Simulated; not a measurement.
**Run report: CH₃AlOSi, geometry relaxation (part 1 of 2)**

CH₃AlOSi, computed with RKS PBE-D4/def2-SVP.

Figures and captions count atoms from 1; the log counts them from 0 in places.

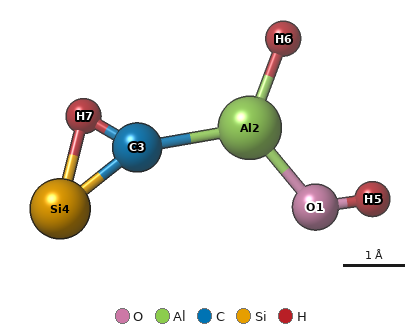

*The starting structure (ball-and-stick view, seen on its broad side; atoms are numbered from 1 in the order of the input). Sticks mark near contacts.*

### Results in brief

| quantity | value |
| --- | --- |
| outcome | converged |
| total energy | −17588.9945 eV |
| mean-field energy | −17588.8228 eV |
| dispersion energy | −0.1717 eV |
| SCF solution under orbital rotations | stable |
| largest force (length of the vector) at the end | 0.014 eV/Å |
| dipole moment | 2.46 D |
| hardware | 2 threads of Arm Neoverse V1, 23 GiB of memory available, shared host |
| wall time | 46 s (CPU time 85 s) |
| peak memory | 0.14 GiB |

### Input
```yaml
crystal:
  periodic: [false, false, false]
  atoms:
    - {symbol: O, position_ang: [-1.768237, 1.084544, -0.069930]}
    - {symbol: Al, position_ang: [-0.468729, 0.426809, 0.804826]}
    - {symbol: C, position_ang: [0.872638, -0.559789, -0.109357]}
    - {symbol: Si, position_ang: [1.515327, -1.189315, -1.478592]}
    - {symbol: H, position_ang: [-2.457886, 1.585507, 0.362957]}
    - {symbol: H, position_ang: [-0.390100, 0.642644, 2.370721]}
    - {symbol: H, position_ang: [1.566896, -1.312768, 0.163826]}
basis:
  gaussian: {orbitals: def2-SVP}
hamiltonian: {xc: pbe, dispersion: d4}
relax: {f_tol: 0.03, max_steps: 250}
```

Launched with:
```bash
dft run in.yaml --threads 2 --pin off --events-out ev --progress --plain --max-ram 4352MiB
```

### Log
```
Functional definition: PBE
  name "PBE"
  cite "Perdew, Burke & Ernzerhof, Phys. Rev. Lett. 77, 3865 (1996) doi:10.1103/PhysRevLett.77.3865"
  parent pbe
  parameter kappa = 0.804
  parameter beta = 0.06672455060314922
  exchange = pbe_x(kappa = kappa, mu = beta*pi^2/3)
  correlation = pbe_c(beta = beta)
864 factors; their error is unknown
mean field evaluation 1: about -17568.2818 eV, gradient 9.1e1 eV
mean field evaluation 2: about -17454.1399 eV, gradient 2.0e2 eV
mean field evaluation 4: about -17585.2557 eV, gradient 3.2e1 eV
mean field evaluation 8: about -17587.7363 eV, gradient 1.8e-1 eV
mean field evaluation 16: about -17587.6812 eV, gradient 2.3e-4 eV
mean field -17587.68115699 eV, -646.3353611611 hartree, gradient 3.9e-5 eV, S^2 0.000000; 0 other end points of the search recorded, 0 dependent functions left out
the calculation of the forces begins
reference -17587.68119549 eV, -646.3353625757 hartree; 22, 22 occupied and 57, 57 virtual orbitals, 864 factors
relax step   1: F+E_penalty+E_count = -17587.82976025 eV  Δ(F+E_penalty+E_count) = +0.000e0 eV  max|allowed force component| = 3.583e0 eV/Å  Δτ_max = 0.0000 Å  (27 SCF iters, accepted)
these checks for a lower state are left out or cut short: starts, cluster_reference, orbital_swaps, neighbouring_geometries, increment
864 factors; their error is unknown
mean field -17588.05929005 eV, -646.3492572947 hartree, gradient 1.6e-5 eV, S^2 0.000000; 0 other end points of the search recorded, 0 dependent functions left out
[... from here on the field's lines of each further geometry are left out, up to the last ...]
relax step   2: F+E_penalty+E_count = -17588.20825066 eV  Δ(F+E_penalty+E_count) = -3.785e-1 eV  max|allowed force component| = 1.819e0 eV/Å  Δτ_max = 0.0670 Å  (29 SCF iters, accepted)
relax step   3: F+E_penalty+E_count = -17588.35488829 eV  Δ(F+E_penalty+E_count) = -1.466e-1 eV  max|allowed force component| = 1.312e0 eV/Å  Δτ_max = 0.1935 Å  (35 SCF iters, accepted)
relax step   4: F+E_penalty+E_count = -17588.49276818 eV  Δ(F+E_penalty+E_count) = -1.379e-1 eV  max|allowed force component| = 1.035e0 eV/Å  Δτ_max = 0.1775 Å  (34 SCF iters, accepted)
relax step   5: F+E_penalty+E_count = -17588.51632627 eV  Δ(F+E_penalty+E_count) = -2.356e-2 eV  max|allowed force component| = 1.817e0 eV/Å  Δτ_max = 0.1686 Å  (34 SCF iters, accepted)
relax step   6: F+E_penalty+E_count = -17588.59542101 eV  Δ(F+E_penalty+E_count) = -7.909e-2 eV  max|allowed force component| = 6.457e-1 eV/Å  Δτ_max = 0.1521 Å  (29 SCF iters, accepted)
relax step   7: F+E_penalty+E_count = -17588.62377613 eV  Δ(F+E_penalty+E_count) = -2.836e-2 eV  max|allowed force component| = 2.875e-1 eV/Å  Δτ_max = 0.1068 Å  (30 SCF iters, accepted)
relax step   8: F+E_penalty+E_count = -17588.65850281 eV  Δ(F+E_penalty+E_count) = -3.473e-2 eV  max|allowed force component| = 1.870e-1 eV/Å  Δτ_max = 0.1155 Å  (30 SCF iters, accepted)
relax step   9: F+E_penalty+E_count = -17588.67076293 eV  Δ(F+E_penalty+E_count) = -1.226e-2 eV  max|allowed force component| = 2.044e-1 eV/Å  Δτ_max = 0.0675 Å  (30 SCF iters, accepted)
relax step  10: F+E_penalty+E_count = -17588.69376294 eV  Δ(F+E_penalty+E_count) = -2.300e-2 eV  max|allowed force component| = 3.875e-1 eV/Å  Δτ_max = 0.1969 Å  (35 SCF iters, accepted)
relax step  11: F+E_penalty+E_count = -17588.68275026 eV  Δ(F+E_penalty+E_count) = +1.101e-2 eV  max|allowed force component| = 4.994e-1 eV/Å  Δτ_max = 0.1383 Å  (29 SCF iters, rejected (line search))
relax step  12: F+E_penalty+E_count = -17588.70205801 eV  Δ(F+E_penalty+E_count) = -8.295e-3 eV  max|allowed force component| = 2.785e-1 eV/Å  Δτ_max = 0.0691 Å  (28 SCF iters, accepted)
relax step  13: F+E_penalty+E_count = -17588.71068011 eV  Δ(F+E_penalty+E_count) = -8.622e-3 eV  max|allowed force component| = 6.541e-2 eV/Å  Δτ_max = 0.0979 Å  (29 SCF iters, accepted)
relax step  14: F+E_penalty+E_count = -17588.71292875 eV  Δ(F+E_penalty+E_count) = -2.249e-3 eV  max|allowed force component| = 3.972e-2 eV/Å  Δτ_max = 0.0404 Å  (28 SCF iters, accepted)
relax step  15: F+E_penalty+E_count = -17588.72020027 eV  Δ(F+E_penalty+E_count) = -7.272e-3 eV  max|allowed force component| = 6.348e-1 eV/Å  Δτ_max = 0.1926 Å  (36 SCF iters, accepted)
relax step  16: F+E_penalty+E_count = -17588.74673559 eV  Δ(F+E_penalty+E_count) = -2.654e-2 eV  max|allowed force component| = 1.048e0 eV/Å  Δτ_max = 0.1950 Å  (37 SCF iters, accepted)
relax step  17: F+E_penalty+E_count = -17588.82207862 eV  Δ(F+E_penalty+E_count) = -7.534e-2 eV  max|allowed force component| = 5.788e-1 eV/Å  Δτ_max = 0.1042 Å  (29 SCF iters, accepted)
relax step  18: F+E_penalty+E_count = -17588.93617194 eV  Δ(F+E_penalty+E_count) = -1.141e-1 eV  max|allowed force component| = 5.434e-1 eV/Å  Δτ_max = 0.1952 Å  (35 SCF iters, accepted)
relax step  19: F+E_penalty+E_count = -17588.88695900 eV  Δ(F+E_penalty+E_count) = +4.921e-2 eV  max|allowed force component| = 1.221e0 eV/Å  Δτ_max = 0.1813 Å  (35 SCF iters, rejected (line search))
relax step  20: F+E_penalty+E_count = -17588.96893372 eV  Δ(F+E_penalty+E_count) = -3.276e-2 eV  max|allowed force component| = 2.482e-1 eV/Å  Δτ_max = 0.0875 Å  (30 SCF iters, accepted)
relax step  21: F+E_penalty+E_count = -17588.97822035 eV  Δ(F+E_penalty+E_count) = -9.287e-3 eV  max|allowed force component| = 1.198e-1 eV/Å  Δτ_max = 0.0411 Å  (29 SCF iters, accepted)
relax step  22: F+E_penalty+E_count = -17588.97863423 eV  Δ(F+E_penalty+E_count) = -4.139e-4 eV  max|allowed force component| = 1.099e-1 eV/Å  Δτ_max = 0.0226 Å  (29 SCF iters, accepted)
relax step  23: F+E_penalty+E_count = -17588.97937018 eV  Δ(F+E_penalty+E_count) = -7.359e-4 eV  max|allowed force component| = 3.348e-2 eV/Å  Δτ_max = 0.0159 Å  (30 SCF iters, accepted)
relax step  24: F+E_penalty+E_count = -17588.97965899 eV  Δ(F+E_penalty+E_count) = -2.888e-4 eV  max|allowed force component| = 3.610e-2 eV/Å  Δτ_max = 0.0128 Å  (30 SCF iters, accepted)
relax step  25: F+E_penalty+E_count = -17588.98016254 eV  Δ(F+E_penalty+E_count) = -5.035e-4 eV  max|allowed force component| = 1.175e-1 eV/Å  Δτ_max = 0.0219 Å  (29 SCF iters, accepted)
relax step  26: F+E_penalty+E_count = -17588.98123867 eV  Δ(F+E_penalty+E_count) = -1.076e-3 eV  max|allowed force component| = 2.055e-1 eV/Å  Δτ_max = 0.0293 Å  (29 SCF iters, accepted)
relax step  27: F+E_penalty+E_count = -17588.98304118 eV  Δ(F+E_penalty+E_count) = -1.803e-3 eV  max|allowed force component| = 8.143e-2 eV/Å  Δτ_max = 0.0230 Å  (29 SCF iters, accepted)
relax step  28: F+E_penalty+E_count = -17588.98350808 eV  Δ(F+E_penalty+E_count) = -4.669e-4 eV  max|allowed force component| = 1.786e-1 eV/Å  Δτ_max = 0.0295 Å  (29 SCF iters, accepted)
relax step  29: F+E_penalty+E_count = -17588.98823634 eV  Δ(F+E_penalty+E_count) = -4.728e-3 eV  max|allowed force component| = 2.644e-1 eV/Å  Δτ_max = 0.0509 Å  (29 SCF iters, accepted)
relax step  30: F+E_penalty+E_count = -17588.99437468 eV  Δ(F+E_penalty+E_count) = -6.138e-3 eV  max|allowed force component| = 3.697e-2 eV/Å  Δτ_max = 0.0808 Å  (30 SCF iters, accepted)
the calculation of the forces begins
reference -17588.82280268 eV, -646.3773158663 hartree; 22, 22 occupied and 57, 57 virtual orbitals, 864 factors
relax step  31: F+E_penalty+E_count = -17588.99450633 eV  Δ(F+E_penalty+E_count) = -1.316e-4 eV  max|allowed force component| = 1.188e-2 eV/Å  Δτ_max = 0.0088 Å  (30 SCF iters, accepted)
864 factors; their error is unknown
mean field evaluation 256: about -17588.8228 eV, gradient 4.3e-5 eV
```

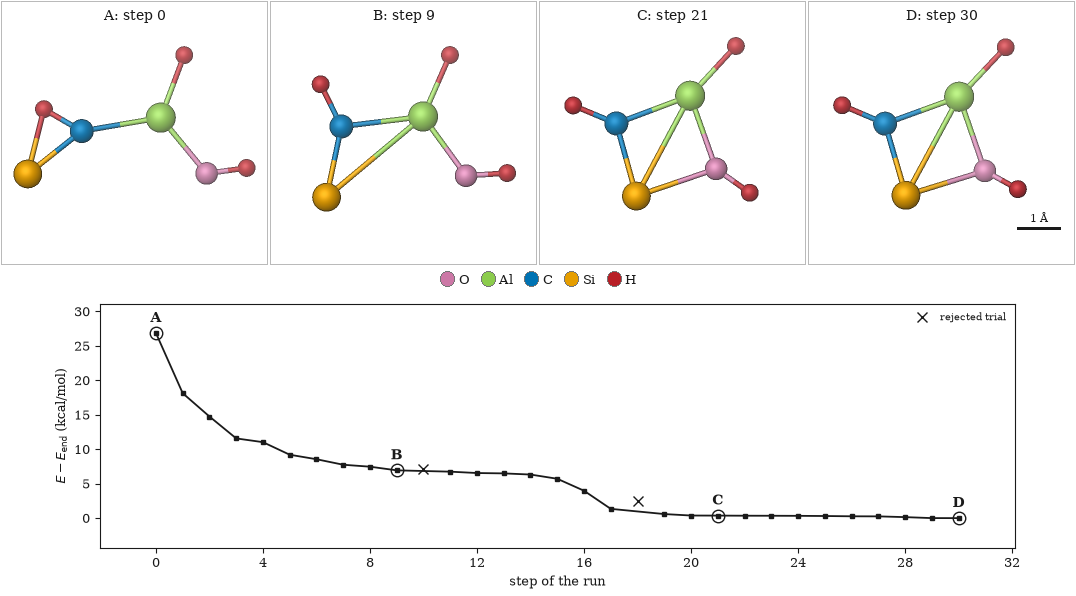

*Frames of the relaxation (ball-and-stick view, seen on its broad side) above the curves, on which the letters mark them (the first geometry is step 0 here and step 1 in the log).*

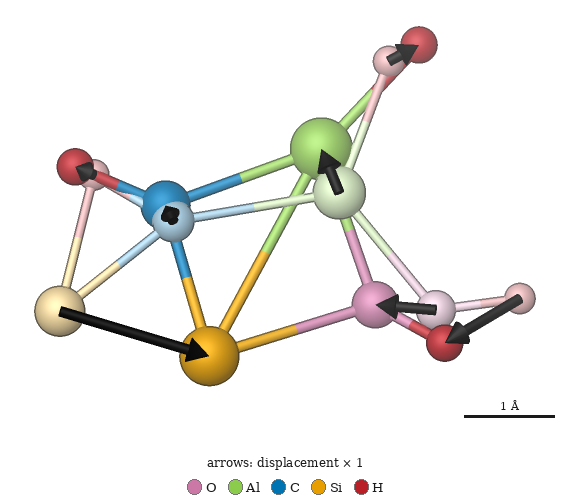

*Start (faint) and end (solid) with the displacements as black arrows, at true length (ball-and-stick view, seen on its broad side). The two geometries are laid on each other by the best rigid fit.*

After 30 geometry steps the energy has fallen by 26.9 kcal/mol. Largest force component: 3.6 eV/Å at the start, 0.012 eV/Å at the end. The line search rejected the trial steps at points 10, 18 (counted from 0) and went back. Si4 moves most after the best rigid fit: 1.75 Å. By element the largest moves are Si 1.75 Å, H 1.06 Å, O 0.69 Å, Al 0.55 Å, C 0.25 Å. Among the contacts that change: O1–Si4 4.235 → 2.011 Å, Si4–H7 1.648 → 2.607 Å, Al2–Si4 3.430 → 2.691 Å, O1–Al2 1.699 → 1.845 Å. New bonds form: O1–Si4 (4.24 → 2.01 Å). Bonds break: Si4–H7 (1.65 → 2.61 Å). Among the angles that change: Al2–C3–Si4 151.5° → 94.9°, Si4–C3–H7 71.7° → 128.0°, C3–Al2–H6 120.8° → 153.0°. (Atoms are counted from 1 in the order of the input.)

```
mean field -17588.82276515 eV, -646.3773144868 hartree, gradient 1.9e-5 eV, S^2 0.000000; 1 other end points of the search recorded, 0 dependent functions left out
the calculation of the forces begins
reference -17588.82280268 eV, -646.3773158663 hartree; 22, 22 occupied and 57, 57 virtual orbitals, 864 factors
Total energy: -17588.99454386 eV, -646.3836272382 hartree
Atom 0 at    -1.334038     0.525736    -0.210573 Å, force    -0.001713     0.009251     0.011018 eV/Å
Atom 1 at    -0.233438     0.196253     1.232841 Å, force    -0.010491    -0.000045    -0.009292 eV/Å
Atom 2 at     0.940950    -0.703750     0.090596 Å, force    -0.000166     0.001008    -0.011881 eV/Å
Atom 3 at     0.103819    -0.216512    -1.404991 Å, force     0.005304    -0.000825     0.004427 eV/Å
Atom 4 at    -1.849960     1.302744    -0.489579 Å, force     0.006955    -0.011270     0.000693 eV/Å
Atom 5 at    -0.639327     0.838025     2.638310 Å, force     0.001849     0.001628     0.001522 eV/Å
Atom 6 at     1.881903    -1.264864     0.187846 Å, force    -0.001738     0.000253     0.003512 eV/Å
Dipole moment:    -0.322463     0.333690     0.217066 e Å
```

### Trajectory as extended XYZ (Å, eV, eV/Å), 31 frames, from step=1 to step=31
```
7
Properties=species:S:1:pos:R:3:forces:R:3 step=1 energy=-17587.82976
O    -1.7682    1.0845   -0.0699    0.1345  -0.1849  -0.7493
Al   -0.4687    0.4268    0.8048    0.6035  -0.3247   0.7295
C     0.8726   -0.5598   -0.1094   -2.8580   2.7488   0.3392
Si    1.5153   -1.1893   -1.4786    0.9106  -0.7446  -3.5830
H    -2.4579    1.5855    0.3630   -0.5192   0.3938   0.2947
H    -0.3901    0.6426    2.3707   -0.0937   0.0910   0.2284
H     1.5669   -1.3128    0.1638    1.8223  -1.9793   2.7406
7
Properties=species:S:1:pos:R:3:forces:R:3 step=2 energy=-17588.20825
O    -1.7500    1.0724   -0.0725   -0.1616   0.0466  -0.3102
Al   -0.4731    0.4011    0.8444    0.3561  -0.1069   0.4761
C     0.8257   -0.5834   -0.1442   -0.9504   0.6898   0.1028
Si    1.5126   -1.1898   -1.5455    0.3472  -0.2737  -1.8187
H    -2.4444    1.6037    0.3408   -0.0953   0.0807   0.0458
H    -0.4192    0.6698    2.4187   -0.0178  -0.0240   0.0152
H     1.6184   -1.2962    0.2028    0.5217  -0.4125   1.4891
7
Properties=species:S:1:pos:R:3:forces:R:3 step=3 energy=-17588.35489
O    -1.7471    1.0724   -0.0766   -0.1975   0.1808   0.0917
Al   -0.4841    0.3682    0.8628   -0.0070  -0.0250  -0.0305
C     0.7347   -0.6670   -0.1934    1.3117  -0.6149   0.3336
Si    1.4970   -1.2142   -1.6309   -0.1916   0.0670  -0.0650
H    -2.4155    1.6575    0.3236    0.1375  -0.1426  -0.0828
H    -0.4240    0.6304    2.4411    0.0451  -0.0383  -0.0435
H     1.7089   -1.1698    0.3180   -1.0982   0.5730  -0.2034
7
Properties=species:S:1:pos:R:3:forces:R:3 step=4 energy=-17588.49277
O    -1.7138    1.0669   -0.0990   -0.1140   0.0943   0.0275
Al   -0.4519    0.3545    0.8360    0.0336  -0.0610  -0.1781
C     0.8148   -0.6758   -0.1884    0.5015  -0.1146   1.0349
Si    1.3738   -1.1797   -1.7160    0.0039  -0.0714  -0.4853
H    -2.3915    1.6258    0.3156    0.0270  -0.0384  -0.0355
H    -0.4137    0.5952    2.4213    0.0529  -0.0482  -0.0681
H     1.6523   -1.1092    0.4750   -0.5048   0.2394  -0.2953
7
Properties=species:S:1:pos:R:3:forces:R:3 step=5 energy=-17588.51633
O    -1.7278    1.0968   -0.1107    0.0847  -0.0832  -0.1864
Al   -0.4391    0.3475    0.7604    0.0057   0.0628   0.4388
C     0.9357   -0.7032   -0.0929    0.2075  -0.3794  -1.8172
Si    1.2338   -1.1306   -1.7961   -0.4213   0.4845   1.5203
H    -2.4177    1.6292    0.3175    0.0985  -0.0678   0.0058
H    -0.4113    0.5588    2.3662    0.0055  -0.0347  -0.2050
H     1.6961   -1.1210    0.6000    0.0194   0.0177   0.2437
7
Properties=species:S:1:pos:R:3:forces:R:3 step=6 energy=-17588.59542
O    -1.6610    1.0461   -0.1560   -0.0020   0.0153   0.1029
Al   -0.4170    0.3598    0.8330    0.0396   0.0027  -0.0580
C     0.9396   -0.6561   -0.0815    0.1872  -0.3723  -0.6457
Si    1.1100   -1.0461   -1.7702   -0.2012   0.2671   0.5814
H    -2.3876    1.5724    0.2181    0.0873  -0.0567  -0.0373
H    -0.3967    0.5661    2.4237   -0.0628   0.0193  -0.0659
H     1.6827   -1.1645    0.5774   -0.0481   0.1246   0.1225
7
Properties=species:S:1:pos:R:3:forces:R:3 step=7 energy=-17588.62378
O    -1.5986    1.1122   -0.1595    0.2191  -0.2128  -0.0920
Al   -0.3960    0.3548    0.8285   -0.0179   0.0065  -0.0820
C     0.9654   -0.6843   -0.0710    0.0476  -0.1098  -0.2875
Si    1.0041   -1.0522   -1.7581   -0.1488   0.1621   0.2176
H    -2.3918    1.5285    0.2031   -0.0876   0.1056   0.0806
H    -0.4619    0.5390    2.4164    0.0199  -0.0218  -0.0028
H     1.7487   -1.1204    0.5850   -0.0323   0.0701   0.1663
```
